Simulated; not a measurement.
# The substitutional impurity C_N in GaN (P6_3mc) at charge +1, part 2 of 2

One charge state (+1) of a substitutional impurity in GaN (P6_3mc), run in a cell of 72 host atoms with 1 N taken out and 1 C put in.

Plane-wave PAW DFT, r2SCAN; relaxation and single points of a defect supercell at fixed charge in a uniform background.

So far: Starting point; Relaxing the atoms, r2SCAN.

## 2. Relaxing the atoms, r2SCAN (continued)

Level of this step: plane-wave PAW DFT, r2SCAN; relaxation of all atoms of a defect supercell at fixed charge in a uniform background; PAW set soft_1.

The steps of the relaxation:

| step | energy less that of the first step (eV) | largest force component (eV/Å) |
| --- | --- | --- |
| 1 | 0.0000 | 1.4984 |
| 2 | -1.3086 | 0.8098 |
| 3 | -1.7697 | 0.1827 |
| 4 | -1.7625 | 0.3542 |
| 5 | -1.7819 | 0.0212 |
| 6 | -1.7820 | 0.0177 |

Relaxation step 4 was tried and not accepted.

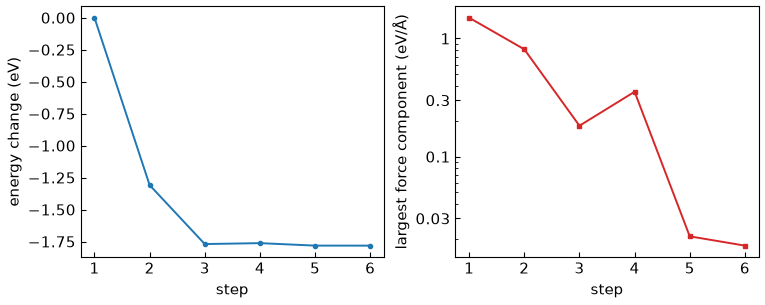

Energy and largest force along the relaxation.

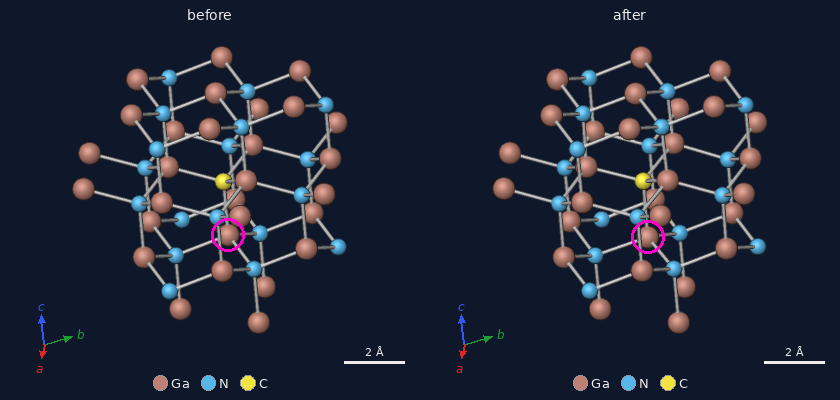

Before and after: the atoms that start within 5 Å of the centre. Ga33, which moves most, is ringed if it is among them.

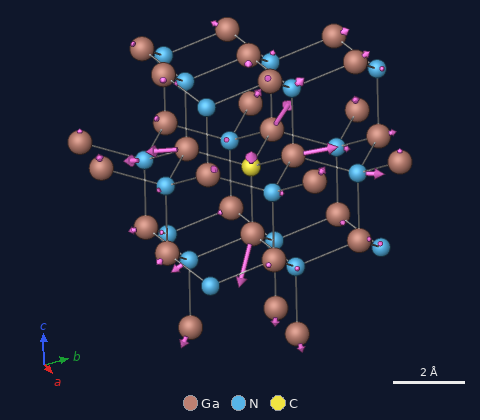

Displacements in the relaxation from the typed sites near the centre, exaggerated, the mean shift taken out; the longest in the cell stands for 0.09 Å.

The atoms that moved most (Å, from the sites as typed, ahead of the random displacement, the mean shift of all atoms taken out):

| atom | dx | dy | dz | length |
| --- | --- | --- | --- | --- |
| Ga33 | 0.005 | -0.024 | -0.082 | 0.085 |
| Ga34 | -0.062 | 0.042 | 0.028 | 0.080 |
| Ga58 | 0.019 | 0.063 | 0.013 | 0.067 |
| Ga26 | -0.036 | -0.054 | -0.009 | 0.065 |
| N67 | 0.010 | 0.035 | -0.002 | 0.036 |
| C35 | 0.024 | -0.004 | 0.027 | 0.036 |
| N3 | -0.024 | -0.024 | -0.006 | 0.034 |
| N28 | 0.000 | -0.023 | -0.014 | 0.027 |

The largest force component ends at 0.0177 eV/Å, within the tolerance of 0.02 eV/Å. The energy fell by 1.78 eV, counted from the randomly displaced start.

Neighbours of C35 at the end:

| atom | distance (Å) |
| --- | --- |
| Ga58 | 1.969 |
| Ga26 | 1.983 |
| Ga34 | 2.038 |
| Ga33 | 2.062 |
| N32 | 3.157 |
| N59 | 3.159 |
| N64 | 3.168 |
| N27 | 3.172 |
| N40 | 3.177 |
| N60 | 3.191 |
| Ga37 | 3.197 |
| N36 | 3.209 |
| N43 | 3.210 |
| N67 | 3.210 |
| N11 | 3.214 |
| N28 | 3.222 |

## 3. Single point on the relaxed structure

The relaxed structure is kept and the sampling changed to a 2×2×2 shifted mesh. This run also reports how far each state near the gap is spread, and the spin density at the nuclei.

The sampling is now a 2×2×2 shifted mesh.

File qp1_M2.point/input.yaml:

```yaml
crystal:
  checkpoint: "../qp1_M2.relax.run"
  host: checkpoint
total_charge: 1
basis:
  ecutwfc: 500
  xc_grid: 2
hamiltonian:
  xc: r2scan
  pseudopotentials: { kind: paw, paw: { folder: soft_1 } }
kpoints:
  mp_grid: { grid: [2, 2, 2], shift: [0.5, 0.5, 0.5] }
magnetization:
  spin_polarized: true
  initial_magnetization: 2
  spin_locking: { lock_magnetization: hard }
scf:
  occupations: { method: fermi_dirac, width: 0.01 }
  max_iter: 80
output:
  forces: true
  eigenvalues: true
  charged_corrections:
    epsilon: [5.83, 5.83, 6.02]
    static_epsilon: [10.1, 10.1, 11.19]
    defect_position: [0.555556, 0.444444, 0.437947]
  eigenstates: { localisation: true }
  populations: true
  efg: {}
checkpoint:
  read: "../qp1_M2.relax.run"
  write: "../qp1_M2.point.run"
  compress: false
  write_wavefunctions: false
  write_every: 100000
```

On the command line:

```bash
$ dft run input.yaml --threads 4 --pin off --max-ram 15073MiB --backend cpu --events-out ev --progress --plain --runs-dir out
```

Numbers of over 12 decimals in the logs are rounded to 6 here.

What it wrote:

```text
[...]
crystal.checkpoint: the structure is that of <dir>, a `relax` run, at its step 6: its result, under r2scan at a charge of 1 e; 72 atoms read, 0 with a starting moment; crystal.structure_sha256 for this input is
[...]
Crystal: 72 atoms, lattice volume = 818.845 Å³
Basis set: ecut = 500 eV, 20899 PW (Γ), exchange–correlation on 144×144×160 points (8 copies of the dense FFT grid, shifted against one another)
Bands: 396, of which v1, the nominal top of the filled ones, is band 323 counted from 1 (322 counted from 0)
Symmetry: 1 space group operations
[...]
k-points: 4 of 8 (time reversal used)
[...]
Stability of the state it starts from, as read at its close in the collinear treatment: not read, because the mixer in use, unlike msr1, does not test its closes by its own steps (another_mixer); its run was given moments
Starting moments: Σ|m| = 2 μB on 72 of 72 sites; this step starts from the density that it was given
[...]
SCF iter  17: F=-150222.456736 eV  HF=-150222.456736 eV  |F-HF|=6.40e-10  |Δ(HF+E_count)|=   1.76e-8  Δρ=4.78e-7 (↑4.27e-7 ↓4.78e-7)  dr2=4.17e-9  dr2_τ=4.05e-11  dr2_m=2.66e-10  M=2.000 μB ∫|m|=2.291 μB  ethr=5.44e-12  ⟨swp⟩=4.9  Hψ=10116  notcnv=0
SCF 1 converged in 17 iterations: F = -150222.456736 eV  dr2 = 4.17e-9
[...]
this state was not tested for a lower state beside it, because the mixer in use, unlike msr1, does not test its closes by its own steps (another_mixer; see scf.mixing.algorithm and scf.lower_state_search)
SCF converged after 17 iterations
Magnetization: 2.0000 μB (324.0000 up, 322.0000 down)
Absolute magnetization: 2.2903 μB (∫|ρ↑−ρ↓|, with the PAW one-centre terms)
[...]
Per-site moments (μB) at R_I (Å): [(0.000112955, 0.800365), (0.000241151, 0.801346), (0.047774, 0.792312), [... 69 left out ...]
Free energy (F): -150222.456736 eV
[...]
Internal energy: -150222.456483 eV  (E = F + TS)
E sigma→0 (E₀):  -150222.456610 eV
Entropy (-TS):   -0.000253 eV (-0.004 meV/atom)
Fermi energy:    9.519397 (↑ 11.049254, ↓ 9.519397) eV
[...]
--- Forces (eV/Å), atoms counted from 1 ---
  atom   1  Ga     0.02931630     0.06675099    -0.10394298
  atom   2  Ga    -0.06638985     0.09749210     0.02222181
  [... 23 atoms left out ...]
  atom  26  Ga     0.30059265     0.01695727     0.11274982
  [... 5 atoms left out ...]
  atom  32  N     -0.00419509    -0.05691245    -0.04882899
  atom  33  Ga    -0.09782730    -0.01284522     0.41942024
  atom  34  Ga     0.30667736    -0.14869043    -0.08644758
  atom  35  C     -0.20504033     0.22072015    -0.31709606
  atom  36  N     -0.08276675     0.03492875    -0.15644899
  [... 3 atoms left out ...]
  atom  40  N     -0.07702023     0.03693662     0.09711391
  [... 17 atoms left out ...]
  atom  58  Ga     0.02670800    -0.35284260     0.18294284
  atom  59  N      0.02459600     0.05012062     0.02118693
  atom  60  N      0.04171894     0.05553303    -0.07353881
  [... 12 atoms left out ...]
  max |Σ_I F_I| component: 1.05e-2 eV/Å
--- PAW observables at the nuclei: V_zz in 10²¹ V/m², potentials from the cell's mean, atoms counted from 1 ---
  [... 50 lines on atoms farther from the defect left out ...]
  atom  26  Ga V_zz =    -1.911634   η = 0.6426   by run symmetry: allowed
            electrostatic potential = -4135.160052 V   contact ρ = 191349.052780 e/Å³   contact ρ_s (e/Å³): all electrons -1.116349, valence -1.112896
  [... 10 lines on atoms farther from the defect left out ...]
  atom  32  N  V_zz =    +0.833695   η = 0.5696   by run symmetry: allowed
[...]
atom  33  Ga V_zz =    +4.763084   η = 0.2563   by run symmetry: allowed
[...]
atom  34  Ga V_zz =    +3.588483   η = 0.1327   by run symmetry: allowed
[...]
atom  35  C  V_zz =    -2.304472   η = 0.3042   by run symmetry: allowed
[...]
atom  36  N  V_zz =    +0.709389   η = 0.7335   by run symmetry: allowed
[...]
atom  40  N  V_zz =    +0.656985   η = 0.6874   by run symmetry: allowed
[...]
atom  58  Ga V_zz =    -2.782984   η = 0.7499   by run symmetry: allowed
[...]
atom  59  N  V_zz =    +0.597782   η = 0.7910   by run symmetry: allowed
[...]
atom  60  N  V_zz =    +0.854624   η = 0.6564   by run symmetry: allowed
[...]
F Makov-Payne    = n/a  (the rows are of the electrons' constant alone; dft place-levels tells what screens the charge)
[...]
--- Band table (eV; the first three rows and the last of 8) ---
[...]
[... further k-points left out ...]
--- Löwdin populations: 72 sites ---
  site symbol       q [e]    m [muB]
     0     Ga     12.1331    -0.0052
     1     Ga     12.1325    -0.0064
  [... 23 atoms left out ...]
    25     Ga     12.1863    -0.0073
  [... 5 atoms left out ...]
    31      N      5.7876     0.0959
    32     Ga     12.1787     0.0054
    33     Ga     12.1811     0.0040
    34      C      4.6808     0.8282
    35      N      5.7905     0.0837
  [... 3 atoms left out ...]
    39      N      5.7909     0.0856
  [... 17 atoms left out ...]
    57     Ga     12.1940    -0.0202
    58      N      5.7884     0.0909
    59      N      5.7887     0.0920
  [... 12 atoms left out ...]
  spilling = 0.001689 (of n_electrons = 646.000000)
```

It took 8.5 min on 4 threads of Arm Neoverse V2, shared host; peak memory 8 GiB.

Under r2SCAN at a 2×2×2 shifted mesh the largest force component on this structure is 0.42 eV/Å, so it isn't at rest in these settings.

States next to the filling edge at the first k-point, on the run's own zero (eigenstates.tsv). The participation number counts the atoms that a state is spread over, of 72; bands count from 0.

| spin | band | energy (eV) | occupation | participation | largest share on | share |
| --- | --- | --- | --- | --- | --- | --- |
| down | 316 | 8.673 | 1.00 | 40.0 | C35 | 0.08 |
| down | 317 | 8.813 | 1.00 | 39.8 | N39 | 0.04 |
| down | 318 | 8.866 | 1.00 | 39.2 | N44 | 0.04 |
| down | 319 | 8.999 | 1.00 | 42.3 | N51 | 0.04 |
| down | 320 | 9.056 | 1.00 | 39.9 | N71 | 0.05 |
| down | 321 | 9.126 | 1.00 | 21.3 | C35 | 0.17 |
| down | 322 | 9.635 | 0.00 | 8.7 | C35 | 0.31 |
| down | 323 | 9.656 | 0.00 | 8.2 | C35 | 0.32 |
| down | 324 | 13.398 | 0.00 | 68.8 | N19 | 0.02 |
| down | 325 | 14.163 | 0.00 | 60.2 | N48 | 0.03 |
| down | 326 | 14.208 | 0.00 | 58.2 | N39 | 0.04 |
| up | 318 | 8.809 | 1.00 | 40.4 | N51 | 0.04 |
| up | 319 | 8.867 | 1.00 | 44.5 | C35 | 0.06 |
| up | 320 | 8.909 | 1.00 | 36.7 | C35 | 0.09 |
| up | 321 | 8.947 | 1.00 | 28.8 | C35 | 0.12 |
| up | 322 | 9.127 | 1.00 | 39.2 | C35 | 0.08 |
| up | 323 | 9.177 | 1.00 | 39.4 | C35 | 0.08 |
| up | 324 | 13.355 | 0.00 | 69.0 | N19 | 0.02 |
| up | 325 | 14.123 | 0.00 | 60.2 | N48 | 0.03 |
| up | 326 | 14.155 | 0.00 | 58.5 | N39 | 0.04 |
| up | 327 | 14.414 | 0.00 | 69.5 | Ga58 | 0.02 |
| up | 328 | 14.432 | 0.00 | 64.9 | Ga5 | 0.03 |

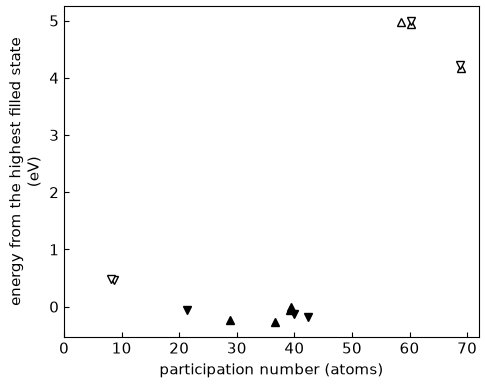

States next to the filling edge at the first k-point: energy against spread. Filled marks are occupied, open marks empty; triangles up and down are the spins.

Under r2SCAN at the first k-point of a 2×2×2 shifted mesh, the highest filled state is spin up, spread over 39 of 72 atoms, and the lowest empty one, 0.46 eV above it, is spin down, spread over 9 of 72 atoms.

Valence electrons by atom (Löwdin), nearest atoms first, with the excess over far atoms of the same element, which can also hold differences between inequivalent host sites (the log counts sites from 0):

| atom | distance from the centre (Å) | electrons | excess |
| --- | --- | --- | --- |
| C35 | 0.04 | 4.681 | - |
| Ga58 | 1.99 | 12.194 | 0.055 |
| Ga26 | 2.00 | 12.186 | 0.048 |
| Ga34 | 2.03 | 12.181 | 0.043 |
| Ga33 | 2.03 | 12.179 | 0.040 |
| N36 | 3.17 | 5.790 | -0.018 |
| N60 | 3.18 | 5.789 | -0.019 |
| N59 | 3.18 | 5.788 | -0.020 |

The largest moments in the atoms' spheres: C35 0.51, N32 0.07, N60 0.07, N59 0.07, N27 0.07, N40 0.07 μB.

Contact couplings A = (2/3) μ0 ge μB gN μN ρs / (2S h), for each element's most abundant magnetic isotope:

| atom | isotope | distance from the centre (Å) | contact spin density (e/Å³) | A (MHz) |
| --- | --- | --- | --- | --- |
| Ga58 | 69Ga | 1.99 | -1.18 | -94.4 |
| Ga26 | 69Ga | 2.00 | -1.12 | -89.0 |
| Ga33 | 69Ga | 2.03 | -1.12 | -88.9 |
| Ga34 | 69Ga | 2.03 | -1.10 | -87.4 |
| C35 | 13C | 0.04 | 0.522 | 43.5 |
| Ga18 | 69Ga | 4.90 | -0.352 | -28.1 |
| Ga10 | 69Ga | 4.90 | -0.310 | -24.7 |
| Ga42 | 69Ga | 4.90 | -0.297 | -23.7 |
| Ga37 | 69Ga | 3.22 | -0.248 | -19.7 |
| Ga50 | 69Ga | 3.72 | -0.226 | -18.0 |

From the caveats of place-levels on the r2SCAN run of this state at a 2×2×2 shifted mesh, each cut to its opening words:

- charge +1 (2 μB): it parts from the run at its places by a charge that spreads by about 2 Å along one vector (1.4 Å or more is wide), by its potential at epsilon [5.83, 5.83, [...]
- charge +1 (2 μB): a band-filling correction moves a carrier to the host's band edge, which changes its energy by -0.000 eV
- charge +1 (2 μB): flagged: stability check not made

## 4. Results

* charge: +1
* total moment: 2.00 μB, locked in the input
* energy gained in the first finished relaxation of this state as set up: 1.78 eV, from the randomly displaced start
* largest displacement from the ideal sites: 0.09 Å
* neighbours of C35: Ga 1.97, Ga 1.98, Ga 2.04, Ga 2.06, N 3.16, N 3.16, N 3.17, N 3.17, N 3.18, N 3.19, Ga 3.20, N 3.21, N 3.21, N 3.21 Å
* move of C35 off its site: 0.04 Å
* highest filled state at the first k-point: spin up, spread over 39 of 72 atoms
* lowest empty state at the first k-point: 0.46 eV above it, spin down, spread over 9 of 72 atoms
* largest moment in an atom's sphere: 0.51 μB on C35

What this shows: At charge +1 the cell relaxes by 1.78 eV from its start (a figure that depends in part on that start) in its first finished relaxation; after the last one (r2SCAN) atoms stand up to 0.09 Å from the ideal sites; at the first k-point the highest filled state is spread over 39 of 72 atoms and the lowest empty one lies 0.46 eV above it. place-levels (r2SCAN) holds charge +1 at 2 μB (lowest) and 0 μB (0.06 eV over the lowest), and puts (+1/0) at -0.15 eV (with band filling) above the valence top, with a gap of 2.35 eV. The energy fell by 1.782 eV from the randomly displaced start; against the sites as typed, Ga33 ends farthest off, by 0.09 Å, once the mean shift is taken out. Against a neutral run at the same places, place-levels reads the difference in charge as wide (1.95 Å where it is widest against the cell, wide from 1.43 Å); the carrier so read can be that of either run. Limits: r2SCAN makes the gap too small and tends to spread out bound carriers; force components of up to 0.42 eV/Å remain in a run at the final settings.

[Logs are printed without paths, hosts, clocks, repeated set-up lines and the standing remarks that a program may print on its own settings, such as how far it seeks lower states.]

[Hosts, paths, dates, database ids (printed as entryN), source tags and the programs' standing remarks are cut or masked in the printed files.]

[A defect's name tells the site on which it was built; relaxed atoms can leave that site.]

[For some hosts the program warned that the k-mesh of the response run may be too coarse for force constants and the static dielectric constant; such warnings are not shown here.]
